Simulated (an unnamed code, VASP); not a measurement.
## Cross-check of RbAu between VASP and the unnamed code

Aim: how closely do two programs agree when they are given the same cell, functional and k mesh? The cell comes out of the VASP series on this material, whose earlier steps may have relaxed, scaled or displaced it; both programs get it as it stands.

Main program and level: unnamed code; plane waves, with VASP 6.6.1 beside it; relaxation of cell and atoms at PBE and relaxation of cell and atoms at PBEsol with D3(BJ).

### 1. The starting structure

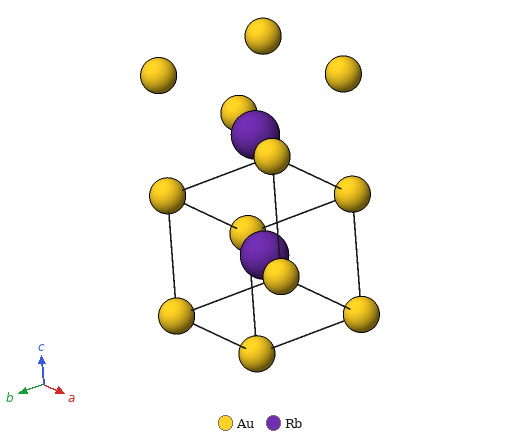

The cell as given, from a free direction (gold yellow, rubidium purple). 1×1×2 cells are drawn. Some periodic images of atoms are drawn too.

### 2. The unnamed code: relaxation of cell and atoms, PBE

The unnamed code runs on its default PAW (the set named soft_2) files.

The relaxed volume is the usual yardstick between codes: its relative difference is about their pressure difference at one cell divided by the bulk modulus.

The input, input.yaml:

```yaml
crystal:
  lattice:
    - [4.2021707316, 0.0, 0.0]
    - [0.0, 4.2021707316, 0.0]
    - [0.0, 0.0, 4.2021707316]
  atoms:
    - { symbol: Au, position: [0.0, 0.0, 0.0] }
    - { symbol: Rb, position: [0.5, 0.5, 0.5] }
hamiltonian:
  xc: pbe
  pseudopotentials: { kind: paw }
kpoints:
  mp_grid: { grid: [12, 12, 12] }
scf:
  occupations: { method: methfessel_paxton, width: 0.15 }
relax:
  f_tol: 0.01
  max_steps: 60
  cell: { stress_tol: 0.05 }
output:
  forces: true
  stress: true
  write_density: true
  write_potential: true
  elf: true
  volumetric_format: npy
```

The run is started by

```bash
$ dft run input.yaml --threads 4 --pin off --max-ram 9216MiB --backend cpu --events-out ev --progress --plain --runs-dir out
```

Numbers of over 12 decimals in the logs are rounded to 6 here.

Log:

```text
Engine: dft, aarch64-unknown-linux-gnu
Pseudopotentials: kind: paw
Pseudopotential: Au, paw, valence charge 19, recommended cutoff 420 eV (normal), Au.paw
Pseudopotential: Rb, paw, valence charge 9, recommended cutoff 420 eV (normal), Rb.paw
Functional definition: PBE
  parameter kappa = 0.804
  parameter beta = 0.066725
  exchange = pbe_x(kappa = kappa, mu = beta*pi^2/3)
  correlation = pbe_c(beta = beta)
Crystal: 2 atoms, lattice volume = 74.203 Å³
Basis set: ecut = 420 eV, 1419 PW (Γ), exchange–correlation on 60×60×60 points (8 copies of the dense FFT grid, shifted against one another)
Bands: 18, of which v1, the nominal top of the filled ones, is band 14 counted from 1 (13 counted from 0)
Symmetry: 48 space group operations
Space group: Pm-3m (ITA 221), of the structure as read, at distance tolerance 4.2e-5 Å
k-points: 84 of 1728
Non-local potential: Au, projectors of the file, l = 0: 3, l = 1: 2, l = 2: 2, l = 3: 1
Non-local potential: Rb, projectors of the file, l = 0: 3, l = 1: 2, l = 2: 2
PAW form: soft (Blöchl's): semilocal exchange-correlation on the pseudo side does not see the compensation charge
PAW one-centre angular grid: Au, 590 points (default); XC on 64 Gauss nodes
PAW one-centre angular grid: Rb, 110 points (default); XC on 64 Gauss nodes
Initial density: superposition of atomic densities (neutral atoms: chi_scale 0, normalization atom), corrected by the library's trained network
Initial wavefunctions: pseudopotential atomic-orbital guess
Functional: x = pbe(κ = 0.804, μ = 0.219515), c = pbe(β = 0.066725)
SCF iter   1: F=—  HF=-16417.217711 eV  |F-HF|=—  |Δ(HF+E_count)|=         —  Δρ=1.05e-3  dr2=1.19e-3  ethr=1.77e-3  ⟨swp⟩=6.0  Hψ=7547  notcnv=0
preconditioner: auto → Resta (q_TF=auto, 2.319 Å⁻¹)  ε∞=4.8  [insulator: Δε(μ)=0.435 eV  Ē_g=9.354 eV  σ=0.150 eV  W_gap=0.81  n_scr=18 (ndim 8)  ℏωp=18.3 eV  f_vac=0.028  D(μ)=0.01/eV (n_scr^D=0)  ε∞_Penn≈4.8]
SCF iter   2: F=—  HF=-16417.219467 eV  |F-HF|=—  |Δ(HF+E_count)|=   1.76e-3  S|Δr|=    0.00e0  Δρ=3.62e-4  dr2=4.57e-5  ethr=4.27e-6  ⟨swp⟩=3.1  Hψ=3833  notcnv=0
SCF iter   3: F=—  HF=-16417.219605 eV  |F-HF|=—  |Δ(HF+E_count)|=   1.38e-4  S|Δr|=    0.00e0  Δρ=1.91e-4  dr2=1.20e-5  ethr=1.63e-7  ⟨swp⟩=2.7  Hψ=2662  notcnv=0
SCF iter   4: F=—  HF=-16417.219703 eV  |F-HF|=—  |Δ(HF+E_count)|=   9.85e-5  S|Δr|=    0.00e0  Δρ=3.13e-5  dr2=6.32e-7  ethr=4.29e-8  ⟨swp⟩=2.0  Hψ=2692  notcnv=0
SCF iter   5: F=-16417.219706 eV  HF=-16417.219706 eV  |F-HF|=4.73e-8  |Δ(HF+E_count)|=   2.21e-6  S|Δr|=    0.00e0  Δρ=6.50e-6  dr2=3.59e-8  ethr=3.57e-10  ⟨swp⟩=9.9  Hψ=10189  notcnv=0
SCF 1 converged in 5 iterations: F = -16417.219706 eV  dr2 = 3.59e-8
  greatest PAW one-centre occupation: 1.000 electrons in one spin orbital (limit 2), on the Au atom at site 0 (counted from 0), in its partial waves of l = 0
relax step   1: F+E_penalty+E_count = -16417.21970566 eV  Δ(F+E_penalty+E_count) = +0.000e0 eV  max|allowed force component| = 2.794e-31 eV/Å  Δτ_max = 0.0000 Å  P = -0.061 GPa  Ω = 74.203 Å³  (5 SCF iters, dr2 threshold 1.00e-7 eV, accepted)
[...]
relax step   2: F+E_penalty+E_count = -16417.21975237 eV  Δ(F+E_penalty+E_count) = -4.671e-5 eV  max|allowed force component| = 4.026e-31 eV/Å  Δτ_max = 0.0000 Å  P = -0.042 GPa  Ω = 74.086 Å³  energy of the carried Pulay correction = +9.240e-6 eV  (5 SCF iters, dr2 threshold 9.19e-9 eV, accepted)
[...]
relax step   3: F+E_penalty+E_count = -16417.21974193 eV  Δ(F+E_penalty+E_count) = +1.045e-5 eV  max|allowed force component| = 2.367e-30 eV/Å  Δτ_max = 0.0000 Å  P = -0.042 GPa  Ω = 74.086 Å³  stress off target by 4.19e-2 GPa  SCF on the basis re-selected at this cell (its energy is not comparable with the rows above)  (5 SCF iters)
basis re-selected at this cell: Δ(F+E_penalty+E_count) = +1.045e-5 eV, ΔP = +0.000 GPa vs the last step (what re-selecting the basis moved, of the pressure what is left beyond the Pulay correction that the steps carried, after the strain that the cell walked since its last selection, with what the two solves' SCF thresholds leave and, on support functions, any second-order correction that the steps lacked; it is no m [...]
SCF converged after 5 iterations
Stability not checked: this state was not tested for a lower state beside it, because cold or Methfessel-Paxton smearing, or corrected tetrahedra, fill the levels in a way that the test cannot read (fill_not_monotonic; see scf.lower_state_search)
Free energy (F): -16417.219742 eV
Harris-Foulkes:  -16417.219742 eV  (|F-HF|=3.64e-12)
Internal energy: -16417.219888 eV  (E = F + TS)
E sigma→0 (E₀):  -16417.219778 eV
Entropy (-TS):   0.000146 eV (0.073 meV/atom)
Fermi energy:    6.796633 eV
Step filling:    the computed levels leave a gap of 0.4145 eV = 2.8 smearing widths at the electron count; against every level under it full and every level over it empty, smearing changes F+E_penalty+E_count by +0.052 meV and its σ→0 estimate by +0.016 meV
--- Per-component energies (eV) ---
  E_band       = -508.186693
  E_kinetic    = 800.833199
  E_local      = -3577.956819  (includes V_loc(G=0)·N_el)
  E_nonlocal   = 246.359479
  E_hartree    = 1417.800650
  E_xc         = -358.737380
  E_vxc        = -411.957863  (∫ρ·V_xc dr)
  E_paw        = -12325.537715  (= ΣΔE_a)
  E_vpaw       = -401.067401  (= ΣTr[D̂ρ^β])
  E_aug_tail   = 0.001416  (compensation charges beyond the density's cutoff)
  E_ewald      = -2619.982719
  E_smearing   = 0.000146  (= −TS)
  E_closure    = -0.000000  (closes the sum)
  Σ components = -16417.219742   (vs F -16417.219742, Δ=0.00e0)
--- Forces (eV/Å), atoms counted from 1 ---
  atom   1  Au     0.00000000     0.00000000    -0.00000000
  atom   2  Rb    -0.00000000     0.00000000     0.00000000
  max |Σ_I F_I| component: 4.21e-30 eV/Å
--- Stress (GPa, compression-positive) ---
       -0.041917       0.000000      -0.000000
        0.000000      -0.041917       0.000000
       -0.000000       0.000000      -0.041917
  P = ⅓ Tr σ = -0.0419 GPa (-0.419 kbar)
--- Band table (eV; the first three rows and the last of 84) ---
  k-point 0: bands = [... 10 lower, 3.6733, 4.0977, 4.0977, 4.0977, 11.1638, 11.1638, 12.6010, 12.6010]
  k-point 1: bands = [... 10 lower, 3.6977, 4.0932, 4.0932, 4.0997, 10.9017, 11.1658, 12.4477, 12.4810]
  k-point 2: bands = [... 10 lower, 3.7712, 4.0811, 4.0811, 4.1052, 10.0955, 11.1715, 12.1980, 12.1980]
  k-point 83: bands = [... 10 lower, 3.9278, 4.3250, 4.3250, 6.4421, 8.2935, 8.2935, 8.2935, 14.2773]
--- Relaxed structure (2 steps of the walk, 2 accepted, 1 SCFs on fresh bases) ---
  F+E_penalty+E_count = -16417.21974193 eV   max|allowed force component| = 2.367e-30 eV/Å   (the final SCF, on the basis selected at the relaxed cell)
  cell:  # Å, volume = 74.0861 Å³
    - [4.199963, 0, 0]
    - [0.0, 4.199963, 0]
    - [0, 0, 4.199963]
  atoms:
    - { symbol: Au, position: [0, 0, 0] }
    - { symbol: Rb, position: [0.5, 0.5, 0.5] }
```

Elapsed: 4 s, on 4 threads of Arm Neoverse V2, shared host; peak memory 0.43 GiB; 15 s of CPU time.

### 3. VASP: relaxation of cell and atoms, PBE

The same cell, functional, mesh and smearing now go to VASP, with its own data sets and cutoff.

Lines of VASP's logs that name or quote its potential files are left out.

The input, INCAR:

```
SYSTEM = RbAu
PREC = Accurate
ENCUT = 450
EDIFF = 1E-06
NELM = 100
ISMEAR = 1
SIGMA = 0.15
LREAL = .FALSE.
ALGO = Normal
GGA = PE
NBANDS = 16
LASPH = .TRUE.
LORBIT = 11
LWAVE = .FALSE.
LCHARG = .FALSE.
KPAR = 4
IBRION = 2
NSW = 50
ISIF = 3
EDIFFG = -0.006
```

The input, POSCAR:

```
RbAu
1.0
    4.2021707316      0.0000000000      0.0000000000
    0.0000000000      4.2021707316      0.0000000000
    0.0000000000      0.0000000000      4.2021707316
Au Rb
1 1
Direct
    0.0000000000      0.0000000000      0.0000000000
    0.5000000000      0.5000000000      0.5000000000
```

The input, KPOINTS:

```
Automatic mesh
0
Gamma
12 12 12
0 0 0
```

PAW data sets: Au and Rb_sv (PBE family, release 64).

The run is started by

```bash
$ mpirun -np 4 vasp_std
```

Log:

```text
[banner, memory and clock lines left out]
running    4 mpi-ranks, on    1 nodes
 distrk:  each k-point on    1 cores,    4 groups
 distr:  one band on    1 cores,    1 groups

 POSCAR found type information on POSCAR AuRb
 POSCAR found :  2 types and       2 ions
 LDA part: xc-table for (Slater+PW92), standard interpolation
 POSCAR, INCAR and KPOINTS ok, starting setup
 FFT: planning ... GRIDC
 FFT: planning ... GRID_SOFT
 FFT: planning ... GRID
 WAVECAR not read
 entering main loop
       N       E                     dE             d eps       ncg     rms          rms(c)
DAV:   1     0.937861078912E+02    0.93786E+02   -0.85157E+03  2752   0.957E+02
DAV:   2    -0.703652104658E+00   -0.94490E+02   -0.89295E+02  3696   0.202E+02
DAV:   3    -0.469979571957E+01   -0.39961E+01   -0.39870E+01  4128   0.389E+01
DAV:   4    -0.477335837191E+01   -0.73563E-01   -0.73553E-01  3728   0.364E+00
DAV:   5    -0.477536067858E+01   -0.20023E-02   -0.20023E-02  3792   0.424E-01    0.347E+00
DAV:   6    -0.472230993746E+01    0.53051E-01   -0.12530E-01  3304   0.263E+00    0.176E+00
DAV:   7    -0.470822729867E+01    0.14083E-01   -0.20183E-02  3504   0.106E+00    0.724E-01
DAV:   8    -0.470788590059E+01    0.34140E-03   -0.94390E-03  3568   0.679E-01    0.162E-01
DAV:   9    -0.470825372564E+01   -0.36783E-03   -0.10061E-03  3120   0.216E-01    0.175E-02
DAV:  10    -0.470825855393E+01   -0.48283E-05   -0.32753E-05  3728   0.382E-02    0.118E-02
DAV:  11    -0.470826730445E+01   -0.87505E-05   -0.12051E-05  3064   0.230E-02    0.275E-03
DAV:  12    -0.470826749683E+01   -0.19238E-06   -0.26316E-07  2952   0.334E-03
   1 F= -.47082675E+01 E0= -.47083162E+01  d E =-.470827E+01
 curvature:   0.00 expect dE= 0.000E+00 dE for cont linesearch  0.000E+00
 trial: gam= 0.00000 g(F)=  0.000E+00 g(S)=  0.292E-04 ort = 0.000E+00 (trialstep = 0.100E+01)
 search vector abs. value=  0.292E-04
 bond charge predicted
       N       E                     dE             d eps       ncg     rms          rms(c)
DAV:   1    -0.470875401124E+01   -0.48671E-03   -0.79843E-03  2784   0.690E-01    0.137E-01
DAV:   2    -0.470831721339E+01    0.43680E-03   -0.15805E-03  2800   0.284E-01    0.396E-02
DAV:   3    -0.470829321543E+01    0.23998E-04   -0.48310E-05  3520   0.421E-02    0.243E-02
DAV:   4    -0.470828989109E+01    0.33243E-05   -0.32106E-05  3976   0.248E-02    0.631E-03
DAV:   5    -0.470829100042E+01   -0.11093E-05   -0.15032E-06  2632   0.955E-03    0.473E-03
DAV:   6    -0.470829172736E+01   -0.72693E-06   -0.31867E-07  1648   0.436E-03
   2 F= -.47082917E+01 E0= -.47083404E+01  d E =-.242305E-04
 trial-energy change:   -0.000024  1 .order   -0.000025   -0.000029   -0.000020
 step:   3.0976(harm=  3.0976)  dis= 0.00000  next Energy=    -4.708313 (dE=-0.453E-04)
 bond charge predicted
       N       E                     dE             d eps       ncg     rms          rms(c)
DAV:   1    -0.471034032149E+01   -0.20493E-02   -0.35135E-02  2712   0.145E+00    0.286E-01
DAV:   2    -0.470842355716E+01    0.19168E-02   -0.69871E-03  2744   0.598E-01    0.827E-02
DAV:   3    -0.470831729023E+01    0.10627E-03   -0.21306E-04  3392   0.884E-02    0.505E-02
DAV:   4    -0.470829954851E+01    0.17742E-04   -0.14075E-04  4016   0.520E-02    0.132E-02
DAV:   5    -0.470830272141E+01   -0.31729E-05   -0.66882E-06  3264   0.200E-02    0.986E-03
DAV:   6    -0.470830438732E+01   -0.16659E-05   -0.13711E-06  2600   0.832E-03    0.169E-03
DAV:   7    -0.470830434761E+01    0.39711E-07   -0.18320E-07  1504   0.281E-03
   3 F= -.47083043E+01 E0= -.47083529E+01  d E =-.368508E-04
 curvature:  -1.55 expect dE=-0.511E-05 dE for cont linesearch -0.511E-05
 trial: gam= 0.00000 g(F)=  0.149E-66 g(S)=  0.330E-05 ort =-0.982E-05 (trialstep = 0.142E+01)
 search vector abs. value=  0.330E-05
 reached required accuracy - stopping structural energy minimisation
```

Hardware: 4 MPI ranks of AMD EPYC 9R14 (Zen 4), shared host.

From OUTCAR (step 3):

```text
ion  position               nearest neighbor table
   1  0.000  0.000  0.000-   2 3.64   2 3.64   2 3.64   2 3.64   2 3.64   2 3.64   2 3.64   2 3.64

  LATTYP: Found a simple cubic cell.
 ALAT       =     4.2021707316

 Subroutine GETGRP returns: Found 48 space group operations
 (whereof 48 operations were pure point group operations)

The static configuration has the point symmetry O_h .

 Found     84 irreducible k-points:

   k-points           NKPTS =     84   k-points in BZ     NKDIM =     84   number of bands    NBANDS=     16

   dimension x,y,z NGX =    30 NGY =   30 NGZ =   30
   dimension x,y,z NGXF=    60 NGYF=   60 NGZF=   60

   ENCUT  =  450.0 eV  33.07 Ry    5.75 a.u.   7.27  7.27  7.27*2*pi/ulx,y,z

   NELECT =      20.0000    total number of electrons

 k-points in reciprocal lattice and weights: Automatic mesh
   0.00000000  0.00000000  0.00000000       0.001
   0.08333333  0.00000000  0.00000000       0.003
   0.16666667  0.00000000  0.00000000       0.003
   0.25000000  0.00000000  0.00000000       0.003
   0.33333333  0.00000000  0.00000000       0.003
   0.41666667  0.00000000  0.00000000       0.003
   0.50000000  0.00000000  0.00000000       0.002
   0.08333333  0.08333333  0.00000000       0.007
   0.16666667  0.08333333  0.00000000       0.014
[...]
0.50000000  0.50000000  0.41666667       0.003
   0.50000000  0.50000000  0.50000000       0.001

 average (electrostatic) potential at core
       1 -70.4606       2 -37.8052

 E-fermi :   1.8770

 k-point     1 :       0.0000    0.0000    0.0000
  band No.  band energies     occupation
    ...
      6      -1.2522      2.00000
      7      -1.2522      2.00000
      8      -0.8265      2.00000
      9      -0.8265      2.00000
     10      -0.8265      2.00000
     11       6.2457      0.00000
     12       6.2457      0.00000
     13       7.7048      0.00000
     14       7.7048      0.00000
     15       7.7048      0.00000
    ...

 k-point     2 :       0.0833    0.0000    0.0000
  band No.  band energies     occupation
    ...
      6      -1.2466      2.00000
      7      -1.2278      2.00000
      8      -0.8310      2.00000
      9      -0.8310      2.00000
     10      -0.8245      2.00000
     11       5.9861      0.00000
     12       6.2476      0.00000
     13       7.5475      0.00000
     14       7.5821      0.00000
     15       7.5821      0.00000
    ...

 k-point     3 :       0.1667    0.0000    0.0000
  band No.  band energies     occupation
    ...
      6      -1.2313      2.00000
      7      -1.1539      2.00000
      8      -0.8429      2.00000
      9      -0.8429      2.00000
     10      -0.8188      2.00000
     11       5.1824      0.00000
     12       6.2531      0.00000
     13       7.2938      0.00000
     14       7.2938      0.00000
     15       7.6781      0.00000
    ...

  Total        0.0067518      0.0067518      0.0067518     -0.0000000      0.0000000      0.0000000
  in kB        0.1464426      0.1464426      0.1464426     -0.0000000      0.0000000      0.0000000
  external PRESSURE =       0.1464426 kB  Pullay stress =       0.0000000 kB

  energy-cutoff  :      450.00
  volume of cell :       73.87
      direct lattice vectors                 reciprocal lattice vectors
     4.195858603 -0.000000000 -0.000000000     0.238330243  0.000000000 -0.000000000
    -0.000000000  4.195858603 -0.000000000     0.000000000  0.238330243  0.000000000
     0.000000000 -0.000000000  4.195858603     0.000000000  0.000000000  0.238330243

 POSITION                                       TOTAL-FORCE (eV/Angst)
 -----------------------------------------------------------------------------------
      0.00000      0.00000      0.00000        -0.000000      0.000000      0.000000
      2.09793      2.09793      2.09793         0.000000     -0.000000      0.000000
 -----------------------------------------------------------------------------------
    total drift:                                0.000000      0.000000     -0.000000

  FREE ENERGIE OF THE ION-ELECTRON SYSTEM (eV)
  ---------------------------------------------------
  free  energy   TOTEN  =        -4.7083043476 eV

  energy  without entropy=       -4.7084499826  energy(sigma->0) =       -4.70835289

 reached required accuracy - stopping structural energy minimisation

 total charge
# of ion       s       p       d       tot
------------------------------------------
    1        0.808   0.017   8.828   9.654
    2        1.943   5.340   0.027   7.311
--------------------------------------------------
tot          2.752   5.358   8.855  16.965

[... 3 further parts left out ...]
```

### 4. Side by side

Known differences besides the PAW data sets themselves: both relaxations stop at a tolerance, which leaves soft axes loose, and VASP keeps its plane-wave basis; the data sets hold 28 valence electrons in the unnamed code (default PAW (the set named soft_2) files) and 20 in VASP; the cutoff is 420 eV in the unnamed code and 450 eV in VASP; the unnamed code adds a Pulay correction to the stress that steers its cell, VASP none. Total energies have different zeros and are not compared.

Compared:

| quantity | unnamed code | VASP | difference |
| --- | --- | --- | --- |
| volume (Å³) | 74.09 | 73.87 | +0.29 % |
| edge a after relaxation, in the typed setting (Å) | 4.200 | 4.196 | +0.10 % |

The walks stopped with -0.04 GPa left in the unnamed code and 0.01 GPa in VASP; each walk ends within a tolerance, so the volume difference is uncertain by about these residues over the bulk modulus, most in soft cells.

[end of part 1 of 2]

[Lines on the potential files, build, host, timing and source positions are cut from VASP's logs without a mark.]

[Logs are printed without paths, hosts, clocks, repeated set-up lines and the standing remarks that a program may print on its own settings, such as how far it seeks lower states.]

[Hosts, paths, dates, database ids (printed as entryN), source tags and the programs' standing remarks are cut or masked in the printed files.]
